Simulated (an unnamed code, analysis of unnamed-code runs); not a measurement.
**MgH2 (P4_2/mnm): V_H, q = +1**

Wanted: the geometry of V_H at charge +1 in MgH2 (P4_2/mnm), and the states that it brings. We take a cell of 72 host atoms with 1 H taken out.

Main program and level: unnamed code; plane-wave PAW DFT, LDA; relaxation and single points of a defect supercell at fixed charge in a uniform background.

### Step 1. The starting structure

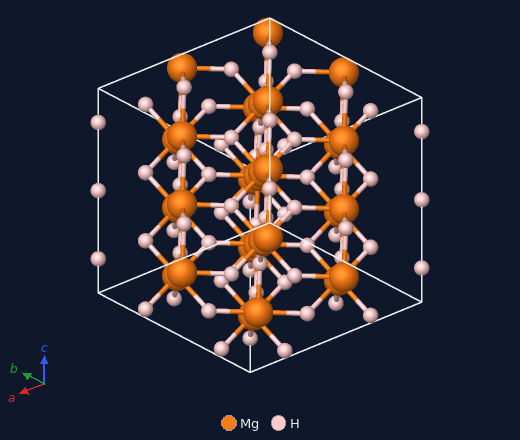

Start, viewed from a free direction; magnesium orange, hydrogen pink. Bonds to atoms that aren't drawn are left out. Some periodic images of atoms are drawn too.

The cell holds 71 atoms: 24 Mg and 47 H. Its edges and angles: a = 8.858 Å, b = 8.858 Å, c = 8.919 Å, α = 90.0°, β = 90.0°, γ = 90.0°. It derives from MgH2 (space group P4_2/mnm). Nearest the centre at fractional (0.402, 0.598, 0.500): Mg25 at 1.91 Å, Mg61 at 1.93 Å, Mg67 at 1.93 Å, H47 at 2.45 Å, H34 at 2.71 Å, H28 at 2.71 Å, H32 at 2.71 Å, H27 at 2.71 Å. The cell carries charge +1.

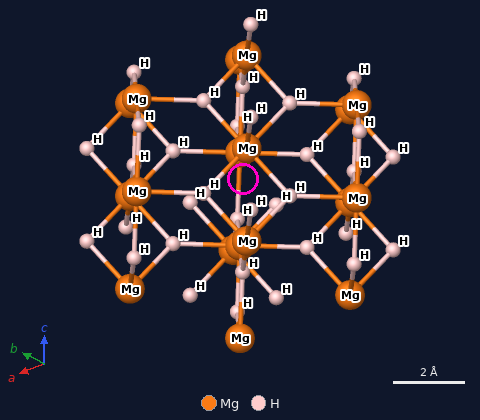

The atoms within 5 Å of the centre. A ring marks the centre wherever it is empty.

Structure file:

```xyz
71
Lattice="8.8582 0.0000 0.0000 0.0000 8.8582 0.0000 0.0000 0.0000 8.9195" Properties=species:S:1:pos:R:3 pbc="T T T"
Mg    2.2146    2.2146    1.4866
Mg    0.0000    0.0000    0.0000
H     3.0810    3.0810    0.0000
H     3.5627    0.8664    1.4866
H     1.3482    1.3482    0.0000
H     0.8664    3.5627    1.4866
Mg    2.2146    2.2146    4.4597
Mg    0.0000    0.0000    2.9732
H     3.0810    3.0810    2.9732
H     3.5627    0.8664    4.4597
H     1.3482    1.3482    2.9732
H     0.8664    3.5627    4.4597
Mg    2.2146    2.2146    7.4329
Mg    0.0000    0.0000    5.9463
H     3.0810    3.0810    5.9463
H     3.5627    0.8664    7.4329
H     1.3482    1.3482    5.9463
H     0.8664    3.5627    7.4329
Mg    2.2146    6.6437    1.4866
Mg    0.0000    4.4291    0.0000
H     3.0810    7.5101    0.0000
H     3.5627    5.2955    1.4866
H     1.3482    5.7773    0.0000
H     0.8664    7.9919    1.4866
Mg    2.2146    6.6437    4.4597
Mg    0.0000    4.4291    2.9732
H     3.0810    7.5101    2.9732
H     1.3482    5.7773    2.9732
H     0.8664    7.9919    4.4597
Mg    2.2146    6.6437    7.4329
Mg    0.0000    4.4291    5.9463
H     3.0810    7.5101    5.9463
H     3.5627    5.2955    7.4329
H     1.3482    5.7773    5.9463
H     0.8664    7.9919    7.4329
Mg    6.6437    2.2146    1.4866
Mg    4.4291    0.0000    0.0000
H     7.5101    3.0810    0.0000
H     7.9919    0.8664    1.4866
H     5.7773    1.3482    0.0000
H     5.2955    3.5627    1.4866
Mg    6.6437    2.2146    4.4597
Mg    4.4291    0.0000    2.9732
H     7.5101    3.0810    2.9732
H     7.9919    0.8664    4.4597
H     5.7773    1.3482    2.9732
H     5.2955    3.5627    4.4597
Mg    6.6437    2.2146    7.4329
Mg    4.4291    0.0000    5.9463
H     7.5101    3.0810    5.9463
H     7.9919    0.8664    7.4329
H     5.7773    1.3482    5.9463
H     5.2955    3.5627    7.4329
Mg    6.6437    6.6437    1.4866
Mg    4.4291    4.4291    0.0000
H     7.5101    7.5101    0.0000
H     7.9919    5.2955    1.4866
H     5.7773    5.7773    0.0000
H     5.2955    7.9919    1.4866
Mg    6.6437    6.6437    4.4597
Mg    4.4291    4.4291    2.9732
H     7.5101    7.5101    2.9732
H     7.9919    5.2955    4.4597
H     5.7773    5.7773    2.9732
H     5.2955    7.9919    4.4597
Mg    6.6437    6.6437    7.4329
Mg    4.4291    4.4291    5.9463
H     7.5101    7.5101    5.9463
H     7.9919    5.2955    7.4329
H     5.7773    5.7773    5.9463
H     5.2955    7.9919    7.4329
```

The host's dielectric constants go in as inputs: (4.16, 4.16, 4.21) for the electrons alone, (11.89, 11.89, 8.50) with the ions, from a response run on this crystal (DFPT, PBEsol) at that run's own cell.

The cell's shortest repeat is 8.9 Å.

### Step 2. Relaxation, LDA

Each atom starts 0.05 Å or so off its site in a random direction: a symmetric start keeps its symmetry, and would miss off-centre moves and Jahn–Teller distortions. Forces are taken at the zone centre alone. The cell holds 1 electron fewer than the neutral one, with a uniform background that keeps it neutral on the whole.

Input file qp1.relax_smeared/input.yaml:

```yaml
crystal:
  lattice:
    - [4.42912451, 0.0, 0.0]
    - [0.0, 4.42912451, 0.0]
    - [0.0, 0.0, 2.9731592]
  atoms:
    - { symbol: Mg, position: [0.5, 0.5, 0.5] }
    - { symbol: Mg, position: [0.0, 0.0, 0.0] }
    - { symbol: H, position: [0.69561272, 0.69561272, 0.0] }
    - { symbol: H, position: [0.80438728, 0.19561272, 0.5] }
    - { symbol: H, position: [0.30438728, 0.30438728, 0.0] }
    - { symbol: H, position: [0.19561272, 0.80438728, 0.5] }
  supercell: [2, 2, 3]
  defects: [{ vacancy: 27 }]
total_charge: 1
basis:
  ecutwfc: 420
  xc_grid: 2
hamiltonian:
  xc: lda
kpoints:
  mp_grid: { grid: [1, 1, 1] }
scf:
  occupations: { method: fermi_dirac, width: 0.01 }
  max_iter: 80
output:
  forces: true
  charged_corrections: { epsilon: [4.16, 4.16, 4.21], static_epsilon: [11.89, 11.89, 8.5] }
relax:
  f_tol: 0.01
  max_steps: 80
  random_displacement: { amplitude: 0.05, seed: 7 }
checkpoint:
  write: "../qp1.relax_smeared.run"
  compress: false
  write_wavefunctions: true
  write_every: 100000
```

Started as:

```console
> dft run input.yaml --threads 4 --pin off --max-ram 7536MiB --backend cpu --events-out ev --progress --plain --runs-dir out
```

Numbers of over 12 decimals in the logs are rounded to 6 here.

What it wrote:

```text
[... repeated set-up lines and file paths are left out, and long positions are rounded to six places ...]
Engine: dft, x86_64-unknown-linux-gnu
Pseudopotentials: kind: paw
Pseudopotential: Mg, paw, valence charge 10, recommended cutoff 420 eV (normal), Mg.paw
Pseudopotential: H, paw, valence charge 1, recommended cutoff 420 eV (normal), H.paw
Functional definition: SPW92
  exchange = slater_x
  correlation = pw_c
Crystal: 71 atoms, lattice volume = 699.899 Å³
Basis set: ecut = 420 eV, 13653 PW (Γ), exchange–correlation on 120×120×120 points (8 copies of the dense FFT grid, shifted against one another)
Bands: 214, of which v1, the nominal top of the filled ones, is band 143 counted from 1 (142 counted from 0)
Symmetry: 1 space group operations
k-points: 1
Non-local potential: Mg, projectors of the file, l = 0: 3, l = 1: 2, l = 2: 1
Non-local potential: H, projectors of the file, l = 0: 2, l = 1: 1
PAW form: soft (Blöchl's): semilocal exchange-correlation on the pseudo side does not see the compensation charge
PAW frozen core: Mg, regenerated for the run's functional, and the local potential with it (the file was generated under x = pbe(κ = 0.804, μ = 0.219515), c = pbe(β = 0.066725))
PAW one-centre angular grid: Mg, 110 points (default); XC on 64 Gauss nodes
PAW one-centre angular grid: H, 110 points (default); XC on 64 Gauss nodes
Initial density: superposition of atomic densities (neutral atoms scaled as one to the charged cell's electrons: chi_scale 0, normalization atom), corrected by the library's trained network
Initial wavefunctions: pseudopotential atomic-orbital guess
Functional: x = slater, c = lda
SCF iter   1: F=—  HF=-46388.922245 eV  |F-HF|=—  |Δ(HF+E_count)|=         —  Δρ=1.17e-2  dr2=1.23e0  ethr=1.77e-3  ⟨swp⟩=6.0  Hψ=865  notcnv=0  defer=25
preconditioner: auto → Resta (q_TF=auto, 2.350 Å⁻¹)  ε∞=2.9  [insulator: Δε(μ)=2.457 eV  Ē_g=9.915 eV  σ=0.010 eV  W_gap=1.00  n_scr=154 (ndim 8)  ℏωp=13.6 eV  f_vac=0.000  D(μ)=0.00/eV (n_scr^D=0)  ε∞_Penn≈2.9]
SCF iter   2: F=—  HF=-46388.540916 eV  |F-HF|=—  |Δ(HF+E_count)|=   3.81e-1  Δρ=5.91e-3  dr2=3.28e-1  ethr=4.32e-4  ⟨swp⟩=2.0  Hψ=251  notcnv=0  defer=67
SCF iter   3: F=—  HF=-46388.407222 eV  |F-HF|=—  |Δ(HF+E_count)|=   1.34e-1  Δρ=8.03e-4  dr2=6.00e-3  ethr=1.15e-4  ⟨swp⟩=5.0  Hψ=203  notcnv=0  defer=67
SCF iter   4: F=—  HF=-46388.406605 eV  |F-HF|=—  |Δ(HF+E_count)|=   6.17e-4  Δρ=1.53e-4  dr2=2.61e-4  ethr=2.10e-6  ⟨swp⟩=3.0  Hψ=373  notcnv=0  defer=67
SCF iter   5: F=—  HF=-46388.406554 eV  |F-HF|=—  |Δ(HF+E_count)|=   5.10e-5  Δρ=3.84e-5  dr2=9.94e-6  ethr=9.11e-8  ⟨swp⟩=2.0  Hψ=290  notcnv=0  defer=67
SCF iter   6: F=-46388.406555 eV  HF=-46388.406555 eV  |F-HF|=3.08e-7  |Δ(HF+E_count)|=   1.36e-6  Δρ=9.90e-6  dr2=5.50e-7  ethr=8.74e-10  ⟨swp⟩=4.0  Hψ=645  notcnv=0
SCF 1 converged in 6 iterations: F = -46388.406555 eV  dr2 = 5.50e-7
  greatest PAW one-centre occupation: 1.000 electrons in one spin orbital (limit 2), on the Mg atom at site 66 (counted from 0), in its partial waves of l = 1
relax step   1: F+E_penalty+E_count = -46388.40655471 eV  Δ(F+E_penalty+E_count) = +0.000e0 eV  max|allowed force component| = 1.428e0 eV/Å  Δτ_max = 0.0000 Å  (6 SCF iters, dr2 threshold 2.50e-6 eV, accepted)
[... the SCF cycles and remarks between the steps are left out from here to the last step ...]
relax step   2: F+E_penalty+E_count = -46389.40187440 eV  Δ(F+E_penalty+E_count) = -9.953e-1 eV  max|allowed force component| = 2.623e-1 eV/Å  Δτ_max = 0.1947 Å  (4 SCF iters, dr2 threshold 1.00e-4 eV, accepted)
relax step   3: F+E_penalty+E_count = -46389.61164202 eV  Δ(F+E_penalty+E_count) = -2.098e-1 eV  max|allowed force component| = 7.291e-2 eV/Å  Δτ_max = 0.1513 Å  (5 SCF iters, dr2 threshold 4.30e-6 eV, accepted)
relax step   4: F+E_penalty+E_count = -46389.62108714 eV  Δ(F+E_penalty+E_count) = -9.445e-3 eV  max|allowed force component| = 7.843e-3 eV/Å  Δτ_max = 0.0400 Å  (5 SCF iters, dr2 threshold 3.32e-7 eV, accepted)
iter 1 solved again at ethr=8.50e-12 eV; its pass at ethr=3.10e-3 eV (dr2=2.43e-8 eV) is discarded
SCF iter   1: F=—  HF=-46389.621087 eV  |F-HF|=—  |Δ(HF+E_count)|=         —  Δρ=2.06e-6  dr2=2.43e-8  ethr=8.50e-12  ⟨swp⟩=1.0  Hψ=598  notcnv=0  defer=66
SCF iter   2: F=-46389.621087 eV  HF=-46389.621087 eV  |F-HF|=1.23e-9  |Δ(HF+E_count)|=   7.32e-9  Δρ=9.36e-7  dr2=7.55e-9  ethr=8.49e-12  ⟨swp⟩=3.0  Hψ=504  notcnv=0
SCF 5 converged in 2 iterations: F = -46389.621087 eV  dr2 = 7.55e-9
relax step   5: F+E_penalty+E_count = -46389.62108715 eV  Δ(F+E_penalty+E_count) = -8.527e-9 eV  max|allowed force component| = 7.849e-3 eV/Å  Δτ_max = 0.0000 Å  (2 SCF iters, accepted)
NSCF: frozen V_eff on 1 k-points
the band table was solved once a step of the walk had ended and its energy, with any forces and stress, was formed, with the checks that follow a solve (992 applications of the Hamiltonian). They found nothing against the state; [...]
SCF converged after 2 iterations
Free energy (F): -46389.621087 eV
Harris-Foulkes:  -46389.621087 eV  (|F-HF|=1.23e-9)
Internal energy: -46389.621087 eV  (E = F + TS)
E sigma→0 (E₀):  -46389.621087 eV
Fermi energy:    3.582850 eV
--- Per-component energies (eV) ---
  E_band       = -8919.697927
  E_kinetic    = 2478.067703
  E_local      = -41044.995032  (includes V_loc(G=0)·N_el)
  E_nonlocal   = 2366.866391
  E_hartree    = 14715.158210
  E_xc         = -1111.261067
  E_vxc        = -1447.278836  (∫ρ·V_xc dr)
  E_paw        = -6525.188180  (= ΣΔE_a)
  E_vpaw       = -702.617044  (= ΣTr[D̂ρ^β])
  E_aug_tail   = -0.058060  (compensation charges beyond the density's cutoff)
  E_ewald      = -17271.822557
  E_core_change = 3.611504  (= ΣΔE_core)
  E_smearing   = -0.000000  (= −TS)
  E_closure    = 0.000000  (closes the sum)
  E_deformation_potential = 10.438493  (in the stress; not in F)
  Σ components = -46389.621087   (vs F -46389.621087, Δ=0.00e0)
--- Forces (eV/Å), atoms counted from 1 ---
  atom   1  Mg     0.00046459    -0.00126007    -0.00078747
  atom   2  Mg     0.00219389    -0.00248402     0.00007745
  [... 22 atoms left out ...]
  atom  25  Mg     0.00390791    -0.00489741     0.00022012
  [... 1 atom left out ...]
  atom  27  H      0.00013298    -0.00058876     0.00038048
  atom  28  H      0.00122437    -0.00062183     0.00104930
  [... 3 atoms left out ...]
  atom  32  H      0.00034589    -0.00222132    -0.00127784
  [... 1 atom left out ...]
  atom  34  H     -0.00008783     0.00054803    -0.00010962
  [... 12 atoms left out ...]
  atom  47  H     -0.00202920     0.00274502     0.00126281
  [... 13 atoms left out ...]
  atom  61  Mg    -0.00023864     0.00093731    -0.00427585
  [... 2 atoms left out ...]
  atom  64  H      0.00184577    -0.00193847    -0.00204528
  [... 2 atoms left out ...]
  atom  67  Mg     0.00074262    -0.00136344     0.00489423
  [... 2 atoms left out ...]
  atom  70  H      0.00090833    -0.00139740     0.00213834
  [... 1 atom left out ...]
  max |Σ_I F_I| component: 4.19e-5 eV/Å
--- Charged-cell corrections in eV (Makov–Payne, q = +1.000 e, ε = [11.890, 11.890, 8.500]) ---
  F (periodic)     = -46389.621087  (uncorrected; the corrections below are reported, never added to it)
  E_corr1          = +0.214129  (monopole, q²α_M/2ε̄L, of the cell on which ε is isotropic)
  F Makov-Payne    = -46389.406958  (F + E_corr1; no measured alignment; for a localised charge, not one spread in a band: unchecked)
  no potential alignment in this run, which stands beside a crystal: run the host's input off dft write-host-input, and read the two finished runs by dft place-levels (neither reads a slab, a wire or a sheet, whose cell leaves a vacuum)
--- Band table (eV) ---
  k-point 0: bands = ["-71.1114", "-71.1106", "-71.0717", "-70.8410", [... 206 left out ...] "13.9467", "13.9540", "13.9559", "14.0056"]
--- Relaxed structure (5 steps of the walk, 5 accepted, 0 SCFs on fresh bases) ---
  F+E_penalty+E_count = -46389.62108715 eV   max|allowed force component| = 7.849e-3 eV/Å
  atoms:
    - { symbol: Mg, position: [0.249044, 0.249869, 0.166190] }
    - { symbol: Mg, position: [0.006417, -0.006589, -4.900892516824473e-5] }
    [... 22 atoms left out ...]
    - { symbol: Mg, position: [0.228118, 0.771772, 0.499956] }
    [... 1 atom left out ...]
    - { symbol: H, position: [0.353161, 0.840453, 0.340859] }
    - { symbol: H, position: [0.159378, 0.646730, 0.340809] }
    [... 3 atoms left out ...]
    - { symbol: H, position: [0.353041, 0.840672, 0.659114] }
    [... 1 atom left out ...]
    - { symbol: H, position: [0.159626, 0.646520, 0.659012] }
    [... 12 atoms left out ...]
    - { symbol: H, position: [0.591166, 0.408485, 0.499951] }
    [... 13 atoms left out ...]
    - { symbol: Mg, position: [0.518904, 0.480882, 0.317093] }
    [... 2 atoms left out ...]
    - { symbol: H, position: [0.644789, 0.652270, 0.336119] }
    [... 2 atoms left out ...]
    - { symbol: Mg, position: [0.518780, 0.481022, 0.682739] }
    [... 2 atoms left out ...]
    - { symbol: H, position: [0.644848, 0.652259, 0.663756] }
    [... 1 atom left out ...]
```

The job ended after 6.3 s (4 threads of Intel Xeon Platinum 8488C (Sapphire Rapids), shared host; peak memory 0.84 GiB).

The steps of the relaxation:

```csv
step,energy less that of the first step (eV),largest force component (eV/Å)
1,0.0000,1.4276
2,-0.9953,0.2623
3,-1.2051,0.0729
4,-1.2145,0.0078
5,-1.2145,0.0078
```

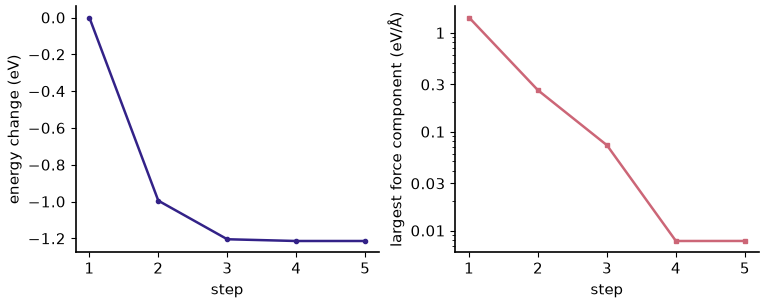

Energy and largest force along the relaxation.

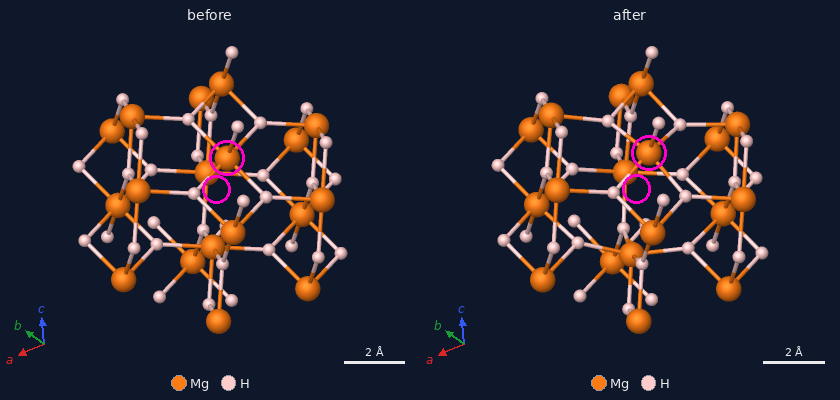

Before and after: the atoms that start within 5 Å of the centre. Mg25, which moves most, is ringed if it is among them. A ring with no atom in it marks the empty centre.

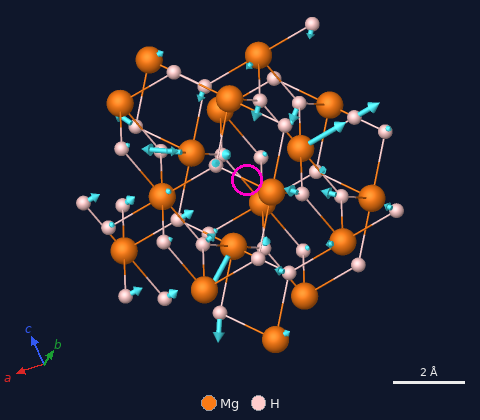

Displacements in the relaxation from the typed sites near the centre, exaggerated, the mean shift taken out; the longest in the cell stands for 0.28 Å. A ring marks the centre wherever it is empty.

The atoms that moved most (Å, from the sites as typed, ahead of the random displacement, the mean shift of all atoms taken out):

```csv
atom,dx,dy,dz,length
Mg25,-0.196,0.197,0.000,0.278
Mg61,0.165,-0.166,-0.144,0.275
Mg67,0.164,-0.164,0.144,0.273
H29,-0.111,0.108,0.000,0.155
H41,0.052,-0.055,-0.124,0.145
H53,0.053,-0.053,0.123,0.144
H34,0.063,-0.046,-0.068,0.104
H27,0.045,-0.061,0.068,0.102
```

The largest force component ends at 0.0078 eV/Å, within the tolerance of 0.01 eV/Å. The energy fell by 1.21 eV, counted from the randomly displaced start.

Neighbours of the ideal centre at the end:

```csv
atom,distance (Å)
Mg25,2.180
Mg67,2.189
Mg61,2.192
H47,2.370
H34,2.611
H27,2.612
H28,2.613
H32,2.614
H70,2.643
H64,2.643
H9,2.645
H15,2.645
```

(Continued in part 2 of 2.)

[Logs are printed without paths, hosts, clocks, repeated set-up lines and the standing remarks that a program may print on its own settings, such as how far it seeks lower states.]

[Hosts, paths, dates, database ids (printed as entryN), source tags and the programs' standing remarks are cut or masked in the printed files.]

[A defect's name tells the site on which it was built; relaxed atoms can leave that site.]

[For some hosts the program warned that the k-mesh of the response run may be too coarse for force constants and the static dielectric constant; such warnings are not shown here.]
